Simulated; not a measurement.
# Cl on the O site in Al₂O₃: how the atoms around it move

Cl on the O site in Al₂O₃, a crystal with space group R3̄c: neutral, in a supercell of 80 atoms whose total spin moment was set to 1 μB. The atoms were relaxed with PBEsol.

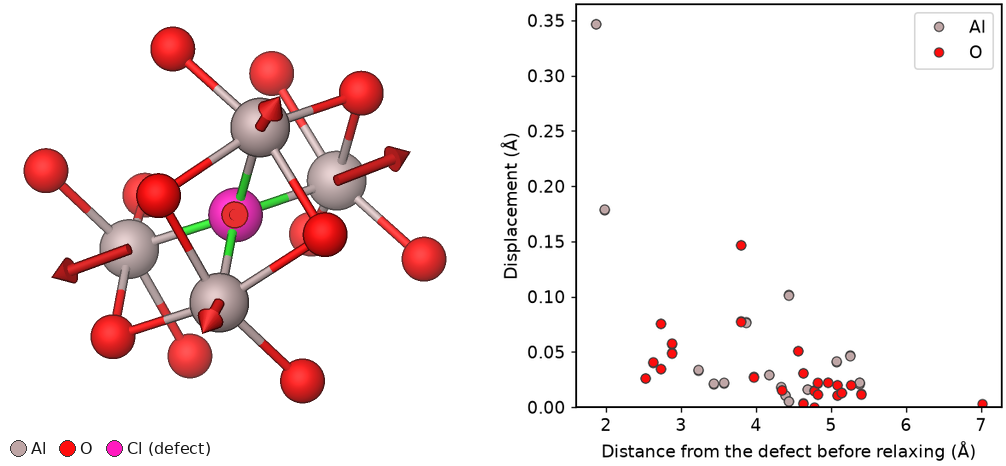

Left: the surroundings of the defect before relaxing, with arrows 4 times as long as the displacements. Right: how far each other atom moves.

The nearest neighbours of the Cl atom are four Al. Their distance from it grows from 1.92 to 2.20 Å on average. Cl itself leaves the site's centre by 0.15 Å. The largest displacement of another atom is 0.35 Å; beyond 4.8 Å, half the shortest distance between a defect and its periodic image, no atom moves by more than 0.05 Å.

Cost of the run (relaxation of atoms, PBEsol, spin-polarised, Al32ClO47, 80 atoms, k-mesh 1×1×1, cutoff 420 eV): 86 s of wall time on 4 threads of Arm Neoverse V1, shared host.
